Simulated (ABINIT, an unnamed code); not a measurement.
## How the form of the self-energy moves the gap of HgS (Cinnabar)

Wanted: the gap of HgS (Cinnabar) under several approximations, with cost.

Calculated with ABINIT 10.8.3; PBE and many-body steps on it, plane waves.

### 1. Starting point

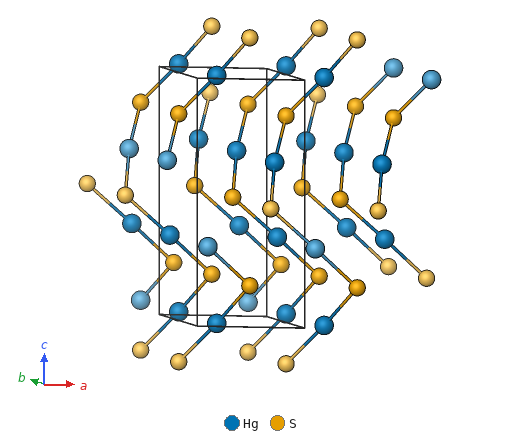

Start, viewed slightly off an axis; mercury blue, sulfur orange. 2×2×1 cells are drawn. Some periodic images of atoms are drawn too.

The cell and positions come from the Crystallography Open Database and are kept as given unless a step says otherwise. Spin-orbit coupling is left out unless a step names it.

### 2. Empty states on the mesh, 3×3×2 mesh, 506 bands

This step: ABINIT 10.8.3; DFT, PBE, plane waves, norm-conserving pseudopotentials.

The sums over transitions need many empty states on a uniform mesh; this step solves for them.

Contents of run.abi:

```
acell 3*1.0 Angstrom
rprim 
  4.145000000008 -0.000000000002 0.000000000000
  -2.072500000002 3.589675298694 0.000000000000
  0.000000000000 0.000000000000 9.496000000000
ntypat 2
znucl 80 16
natom 6
typat 1 1 1 2 2 2
xred 
  0.719800000000 0.000000000000 0.666666666667
  0.000000000000 0.719800000000 0.333333333333
  0.280200000000 0.280200000000 0.000000000000
  0.488900000000 0.000000000000 0.166666666667
  0.000000000000 0.488900000000 0.833333333333
  0.511100000000 0.511100000000 0.500000000000
pp_dirpath "pseudos"
pseudos "Hg.upf, S.upf"
ecut 29
ngkpt 3 3 2
nshiftk 1
shiftk 0 0 0
kptopt 1
chksymbreak 0
iscf -2
irdden 1
istwfk *1
nband 506
nbdbuf 46
tolwfr 1e-09
nstep 60
prtvol 0
indata_prefix "in"
outdata_prefix "out"
tmpdata_prefix "tmp"
```

Run with:

```bash
$ OMP_NUM_THREADS=1 mpirun -n 8 abinit run.abi > log
```

Numbers of over 12 decimals in the logs are rounded to 6 here.

What it wrote:

```text
.Version 10.8.3 of ABINIT. v10.8.2 released Aug 2026.

 Symmetries : space group P3_2 2 1 (#154); Bravais hP (primitive hexag.)
[... echo of the input left out ...]
== DATASET  1 ==================================================================
-   mpi_nproc: 8, omp_nthreads: 1 (-1 if OMP is not activated)
-    --> not optimal distribution: autoparal keyword recommended in input file <--

--- !DatasetInfo
iteration_state: {dtset: 1, }
dimensions: {natom: 6, nkpt: 6, mband: 506, nsppol: 1, nspinor: 1, nspden: 1, mpw: 7195, }
cutoff_energies: {ecut:  29.0, pawecutdg:  -1.0, }
[...]
4.47357    4.47357    4.49967    4.50285    4.50949    4.50953    4.51933    4.53512
   4.55020    4.55068    4.55802    4.55878    4.57137    4.57281    4.57646    4.58954
   4.60453    4.60634
 prteigrs : prtvol=0 or 1, do not print more k-points.

== END DATASET(S) ==============================================================
================================================================================

 -outvars: echo values of variables after computation  --------
            nband         506
             nkpt           6
          spgroup         154
 [... the other variables as echoed above ...]

 Calculation completed.
```

Run time: 4.6 min. Hardware: 8 MPI ranks of Arm Neoverse V2, shared host; peak memory 0.97 GiB; 36 min of CPU time.

This step gave:

* gap: 1.441 eV
* k of the valence top: 0, 0, 0
* k of the conduction bottom: 0, 0, 0
* least direct gap: 1.441 eV
* k points computed: 6
* lowest point of the top converged band, above the valence top: 110.6524 eV

On this mesh the gap is 1.441 eV.

The density comes from a self-consistent run that is not shown.

### 3. Screening, 3×3×2 mesh, 211 bands, screening to 141.5 eV

The RPA dielectric matrix is built and inverted for each q.

This step: RPA screening on PBE, plane waves, norm-conserving pseudopotentials.

run.abi, as its differences from that of step 2:

```diff
@@ -24,10 +24,11 @@
 chksymbreak 0
-iscf -2
-irdden 1
 istwfk *1
-nband 506
-nbdbuf 46
-tolwfr 1e-09
-nstep 60
-prtvol 0
+occopt 1
+irdwfk 1
+optdriver 3
+nband 211
+ecuteps 5.2
+inclvkb 2
+awtr 1
+symchi 1
 indata_prefix "in"
```

What it wrote:

```text
.Version 10.8.3 of ABINIT. v10.8.2 released Aug 2026.

 Symmetries : space group P3_2 2 1 (#154); Bravais hP (primitive hexag.)
[... echo of the input left out ...]
== DATASET  1 ==================================================================
-   mpi_nproc: 8, omp_nthreads: 1 (-1 if OMP is not activated)

--- !DatasetInfo
iteration_state: {dtset: 1, }
dimensions: {natom: 6, nkpt: 6, mband: 211, nsppol: 1, nspinor: 1, nspden: 1, mpw: 7195, }
cutoff_energies: {ecut:  29.0, pawecutdg:  -1.0, }
electrons: {nelect:   7.80000000E+01, charge:   0.00000000E+00, occopt:   1.00000000E+00, tsmear:   1.00000000E-02, }

 SCREENING: Calculation of the susceptibility and dielectric matrices

 Based on a program developped by R.W. Godby, V. Olevano, G. Onida, and L. Reining.
 Incorporated in ABINIT by V. Olevano, G.-M. Rignanese, and M. Torrent.
.Using double precision arithmetic ; gwpc =  8

[... cell and pseudopotentials left out ...]
--------------------------------------------------------------------------------

 ==== K-mesh for the wavefunctions ====
 Number of points in the irreducible wedge :     6
[... list of points left out ...]
 Together with  6 symmetry operations and time-reversal symmetry
 yields    18 points in the full Brillouin Zone.

 ==== Q-mesh for the screening function ====
 Number of points in the irreducible wedge :     6
[... list of points left out ...]
 Together with  6 symmetry operations and time-reversal symmetry
 yields    18 points in the full Brillouin Zone.

 setmesh: FFT mesh size selected  =    27x   27x   72
          total number of points  =        52488

 vcoul_init : cutoff-mode = AUXILIARY_FUNCTION
 q-points for optical limit:   1
     1)      0.000010    0.000020    0.000030

- screening: taking advantage of time-reversal symmetry
- Maximum band index for partially occupied states nbvw = 39
- Remaining bands to be divided among processors   nbcw = 172
- Number of bands treated by each node ~21

 Number of electrons calculated from density =   78.0000; Expected =   78.0000
 average of density, n =  0.081805
 r_s =    1.4290
 omega_plasma =   27.5895 [eV]

 calculating chi0 at frequencies [eV] :
  1    0.000000E+00    0.000000E+00
  2    0.000000E+00    2.758954E+01

--------------------------------------------------------------------------------
  q-point number  1        q = ( 0.000000, 0.000000, 0.000000) [r.l.u.]
--------------------------------------------------------------------------------
[... chi0 elements left out ...]
 For q-point:  0.000010 0.000020 0.000030
  dielectric constant =   8.5200
  dielectric constant without local fields =   9.9005

  Average fulfillment of the sum rule on Im[epsilon] for q-point    1 :     70.12  [%]
[... wings left out ...]
  q-point number  2        q = ( 0.333333, 0.000000, 0.000000) [r.l.u.]
--------------------------------------------------------------------------------
[... chi0 elements left out ...]
  Average fulfillment of the sum rule on Im[epsilon] for q-point    2 :     71.57  [%]

 [... 4 further q-points ...]
```

Elapsed: 1.8 min, on 8 MPI ranks; peak memory 3.9 GiB.

This step gave:

| Item | Value |
| --- | --- |
| ε∞ with local fields, on this mesh, along the program's q direction | 8.52 |
| the same without local fields | 9.900 |
| plasma frequency | 27.59 eV |
| plane waves in the screening matrix | 493 |

Local fields lower ε∞ by 14 %. On a Γ-centred mesh this coarse the value itself is usually too large, while a short band sum pulls it down.

### 4. G0W0, Godby-Needs plasmon pole

The self-energy is evaluated for the states that the input lists, and the levels follow from it, in one-shot runs by the linearised quasiparticle equation.

This step: G0W0 on PBE, plane waves, norm-conserving pseudopotentials.

run.abi, as its differences from that of step 3:

```diff
@@ -27,8 +27,15 @@
 irdwfk 1
-optdriver 3
+optdriver 4
 nband 211
+gwcalctyp 0
+ecutsigx 29
+symsigma 1
+nkptgw 1
+kptgw 
+  0.0000000000 0.0000000000 0.0000000000
+bdgw 
+  38 42
 ecuteps 5.2
-inclvkb 2
-awtr 1
-symchi 1
+irdscr 1
+ppmodel 1
 indata_prefix "in"
```

What it wrote:

```text
.Version 10.8.3 of ABINIT. v10.8.2 released Aug 2026.

 Symmetries : space group P3_2 2 1 (#154); Bravais hP (primitive hexag.)
[... echo of the input left out ...]
== DATASET  1 ==================================================================
-   mpi_nproc: 8, omp_nthreads: 1 (-1 if OMP is not activated)

--- !DatasetInfo
iteration_state: {dtset: 1, }
dimensions: {natom: 6, nkpt: 6, mband: 211, nsppol: 1, nspinor: 1, nspden: 1, mpw: 7195, }
cutoff_energies: {ecut:  29.0, pawecutdg:  -1.0, }
electrons: {nelect:   7.80000000E+01, charge:   0.00000000E+00, occopt:   1.00000000E+00, tsmear:   1.00000000E-02, }

 SIGMA: Calculation of the GW corrections

 Based on a program developped by R.W. Godby, V. Olevano, G. Onida, and L. Reining.
 Incorporated in ABINIT by V. Olevano, G.-M. Rignanese, and M. Torrent.
.Using double precision arithmetic ; gwpc =  8

[... cell and pseudopotentials left out ...]
--------------------------------------------------------------------------------

 ==== K-mesh for the wavefunctions ====
 Number of points in the irreducible wedge :     6
[... list of points left out ...]
 Together with  6 symmetry operations and time-reversal symmetry
 yields    18 points in the full Brillouin Zone.

 ==== Q-mesh for screening function ====
 Number of points in the irreducible wedge :     6
[... list of points left out ...]
 Together with  6 symmetry operations and time-reversal symmetry
 yields    18 points in the full Brillouin Zone.

 vcoul_init : cutoff-mode = AUXILIARY_FUNCTION
 q-points for optical limit:   1
     1)      0.000010    0.000020    0.000030
 setmesh: FFT mesh size selected  =    36x   36x   90
          total number of points  =       116640

 Number of electrons calculated from density =   78.0000; Expected =   78.0000
 average of density, n =  0.081805
 r_s =    1.4290
 omega_plasma =   27.5895 [eV]

 === KS Band Gaps ===
  >>>> For spin  1
   Minimum direct gap =   1.4408 [eV], located at k-point      :   0.0000  0.0000  0.0000
   Fundamental gap    =   1.4408 [eV], Top of valence bands at :   0.0000  0.0000  0.0000
                                       Bottom of conduction at :   0.0000  0.0000  0.0000
 SIGMA fundamental parameters:
 PLASMON POLE MODEL  1
 number of plane-waves for SigmaX                 7195
 number of plane-waves for SigmaC and W            493
 number of plane-waves for wavefunctions          7195
 number of bands                                   211
 number of independent spin polarizations            1
 number of spinorial components                      1
 number of k-points in IBZ                           6
 number of q-points in IBZ                           6
 number of symmetry operations                       6
 number of k-points in BZ                           18
 number of q-points in BZ                           18
 number of frequencies for dSigma/dE                 9
 frequency step for dSigma/dE [eV]                0.25
 number of omega for Sigma on real axis              0
 max omega for Sigma on real axis  [eV]           0.00
 zcut for avoiding poles [eV]                     0.10

 EPSILON^-1 parameters (SCR file):
 dimension of the eps^-1 matrix on file            493
 dimension of the eps^-1 matrix used               493
 number of plane-waves for wavefunctions          7195
 number of bands                                   211
 number of q-points in IBZ                           6
 number of frequencies                               2
 number of real frequencies                          1
 number of imag frequencies                          1

 matrix elements of self-energy operator (all in [eV])

 Perturbative Calculation

--- !SelfEnergy_ee
iteration_state: {dtset: 1, }
kpoint     : [   0.000,    0.000,    0.000, ]
spin       : 1
KS_gap     :    1.441
QP_gap     :    2.303
Delta_QP_KS:    0.862
data: !SigmaeeData |
     Band     E0 <VxcDFT>   SigX SigC(E0)      Z dSigC/dE  Sig(E)    E-E0       E
       38   5.528 -14.925 -17.528   2.276   0.789  -0.267 -15.183  -0.258   5.270
       39   5.528 -14.925 -17.528   2.276   0.789  -0.267 -15.183  -0.258   5.270
       40   6.969 -14.971 -11.802  -2.419   0.806  -0.240 -14.366   0.605   7.574
       41   8.914 -11.785  -7.668  -3.507   0.818  -0.222 -11.286   0.500   9.413
       42   8.914 -11.785  -7.668  -3.507   0.818  -0.222 -11.286   0.500   9.413

== END DATASET(S) ==============================================================
================================================================================

 -outvars: echo values of variables after computation  --------
           etotal      0.0000000000E+00
            nband         211
             nkpt           6
          spgroup         154
 [... the other variables as echoed above ...]

 Calculation completed.
```

It took 11 s on 8 MPI ranks; peak memory 2.4 GiB; 88 s of CPU time.

This step gave:

| Property | Result |
| --- | --- |
| G0W0 gap on the points computed | 2.304 eV |
| starting gap on the mesh | 1.441 eV |
| k of the valence top | 0, 0, 0 |
| k of the conduction bottom | 0, 0, 0 |
| Z at the valence top | 0.789 |
| Z at the conduction bottom | 0.806 |
| least direct G0W0 gap on the computed points | 2.304 eV |

The gap on the mesh goes from 1.44 eV to 2.30 eV, a correction of +0.86 eV.

### 5. G0W0, Engel-Farid plasmon pole

run.abi, as its differences from that of step 4:

```diff
@@ -39,3 +39,3 @@
 irdscr 1
-ppmodel 1
+ppmodel 4
 indata_prefix "in"
```

What it wrote:

```text
.Version 10.8.3 of ABINIT. v10.8.2 released Aug 2026.

 Symmetries : space group P3_2 2 1 (#154); Bravais hP (primitive hexag.)
[... echo of the input left out ...]
== DATASET  1 ==================================================================
-   mpi_nproc: 8, omp_nthreads: 1 (-1 if OMP is not activated)

--- !DatasetInfo
iteration_state: {dtset: 1, }
dimensions: {natom: 6, nkpt: 6, mband: 211, nsppol: 1, nspinor: 1, nspden: 1, mpw: 7195, }
cutoff_energies: {ecut:  29.0, pawecutdg:  -1.0, }
electrons: {nelect:   7.80000000E+01, charge:   0.00000000E+00, occopt:   1.00000000E+00, tsmear:   1.00000000E-02, }

 SIGMA: Calculation of the GW corrections

 Based on a program developped by R.W. Godby, V. Olevano, G. Onida, and L. Reining.
 Incorporated in ABINIT by V. Olevano, G.-M. Rignanese, and M. Torrent.
.Using double precision arithmetic ; gwpc =  8

[... cell and pseudopotentials left out ...]
--------------------------------------------------------------------------------

 ==== K-mesh for the wavefunctions ====
 Number of points in the irreducible wedge :     6
[... list of points left out ...]
 Together with  6 symmetry operations and time-reversal symmetry
 yields    18 points in the full Brillouin Zone.

 ==== Q-mesh for screening function ====
 Number of points in the irreducible wedge :     6
[... list of points left out ...]
 Together with  6 symmetry operations and time-reversal symmetry
 yields    18 points in the full Brillouin Zone.

 vcoul_init : cutoff-mode = AUXILIARY_FUNCTION
 q-points for optical limit:   1
     1)      0.000010    0.000020    0.000030
 setmesh: FFT mesh size selected  =    36x   36x   90
          total number of points  =       116640

 Number of electrons calculated from density =   78.0000; Expected =   78.0000
[...]
number of q-points in IBZ                           6
 number of symmetry operations                       6
 number of k-points in BZ                           18
 number of q-points in BZ                           18
 number of frequencies for dSigma/dE                 9
 frequency step for dSigma/dE [eV]                0.25
 number of omega for Sigma on real axis              0
 max omega for Sigma on real axis  [eV]           0.00
 zcut for avoiding poles [eV]                     0.10

 EPSILON^-1 parameters (SCR file):
 dimension of the eps^-1 matrix on file            493
 dimension of the eps^-1 matrix used               493
 number of plane-waves for wavefunctions          7195
 number of bands                                   211
 number of q-points in IBZ                           6
 number of frequencies                               2
 number of real frequencies                          1
 number of imag frequencies                          1

 matrix elements of self-energy operator (all in [eV])

 Perturbative Calculation

--- !SelfEnergy_ee
iteration_state: {dtset: 1, }
kpoint     : [   0.000,    0.000,    0.000, ]
spin       : 1
KS_gap     :    1.441
QP_gap     :    2.328
Delta_QP_KS:    0.888
data: !SigmaeeData |
     Band     E0 <VxcDFT>   SigX SigC(E0)      Z dSigC/dE  Sig(E)    E-E0       E
       38   5.528 -14.925 -17.528   2.148   0.794  -0.260 -15.286  -0.360   5.168
       39   5.528 -14.925 -17.528   2.148   0.794  -0.260 -15.286  -0.360   5.168
       40   6.969 -14.971 -11.802  -2.521   0.813  -0.229 -14.444   0.527   7.496
       41   8.914 -11.785  -7.668  -3.609   0.824  -0.213 -11.367   0.419   9.332
       42   8.914 -11.785  -7.668  -3.609   0.824  -0.213 -11.367   0.419   9.332

== END DATASET(S) ==============================================================
================================================================================

 -outvars: echo values of variables after computation  --------
           etotal      0.0000000000E+00
            nband         211
             nkpt           6
          spgroup         154
 [... the other variables as echoed above ...]

 Calculation completed.
```

Run time: 9.6 s. Hardware: 8 MPI ranks; peak memory 2.1 GiB.

Numbers from this step:

* G0W0 gap on the points computed: 2.328 eV
* starting gap on the mesh: 1.441 eV
* k of the valence top: 0, 0, 0
* k of the conduction bottom: 0, 0, 0
* Z at the valence top: 0.794
* Z at the conduction bottom: 0.813
* least direct G0W0 gap on the computed points: 2.328 eV

Against G0W0 in ABINIT (3×3×2 mesh, 211 bands, screening to 141.5 eV, Godby-Needs plasmon pole), the gap moves by +0.024 eV.

### 6. G0W0, von der Linden-Horsch plasmon pole

run.abi, as its differences from that of step 5:

```diff
@@ -39,3 +39,3 @@
 irdscr 1
-ppmodel 4
+ppmodel 3
 indata_prefix "in"
```

What it wrote:

```text
.Version 10.8.3 of ABINIT. v10.8.2 released Aug 2026.

 Symmetries : space group P3_2 2 1 (#154); Bravais hP (primitive hexag.)
[... echo of the input left out ...]
== DATASET  1 ==================================================================
-   mpi_nproc: 8, omp_nthreads: 1 (-1 if OMP is not activated)

--- !DatasetInfo
iteration_state: {dtset: 1, }
dimensions: {natom: 6, nkpt: 6, mband: 211, nsppol: 1, nspinor: 1, nspden: 1, mpw: 7195, }
cutoff_energies: {ecut:  29.0, pawecutdg:  -1.0, }
[...]
40   6.969 -14.971 -11.802  -2.702   0.860  -0.163 -14.569   0.402   7.371
       41   8.914 -11.785  -7.668  -3.837   0.872  -0.147 -11.541   0.244   9.158
       42   8.914 -11.785  -7.668  -3.837   0.872  -0.147 -11.541   0.244   9.158

== END DATASET(S) ==============================================================
================================================================================

 -outvars: echo values of variables after computation  --------
           etotal      0.0000000000E+00
            nband         211
             nkpt           6
          spgroup         154
 [... the other variables as echoed above ...]

 Calculation completed.
```

It took 9.5 s on 8 MPI ranks; peak memory 2.2 GiB.

This step gave:

| Property | Result |
| --- | --- |
| G0W0 gap on the points computed | 2.416 eV |
| starting gap on the mesh | 1.441 eV |
| k of the valence top | 0, 0, 0 |
| k of the conduction bottom | 0, 0, 0 |
| least direct G0W0 gap on the computed points | 2.416 eV |

Against G0W0 in ABINIT (3×3×2 mesh, 211 bands, screening to 141.5 eV, Godby-Needs plasmon pole), the gap moves by +0.112 eV.

(Continued in part 2 of 2.)

[Paths, hosts, dates, memory and timing lines, banners, echoed tables and standing remarks are left out of the program output.]

[Logs are printed without paths, hosts, clocks, repeated set-up lines and the standing remarks that a program may print on its own settings, such as how far it seeks lower states.]

[Runs of the session that timed out or met a known fault of the program may be left out.]

[Hosts, paths, dates, database ids (printed as entryN), source tags and the programs' standing remarks are cut or masked in the printed files.]

[G0W0 gaps are taken among the corrected bands and points alone; a level outside them can change the order at an edge.]

[Where the unnamed code stands beside ABINIT at settings called matched, ABINIT's density can come from a denser mesh and the files from another edition; pairs whose starting gaps differed by over 0.03 eV were left out, so agreement reads better than it is.]
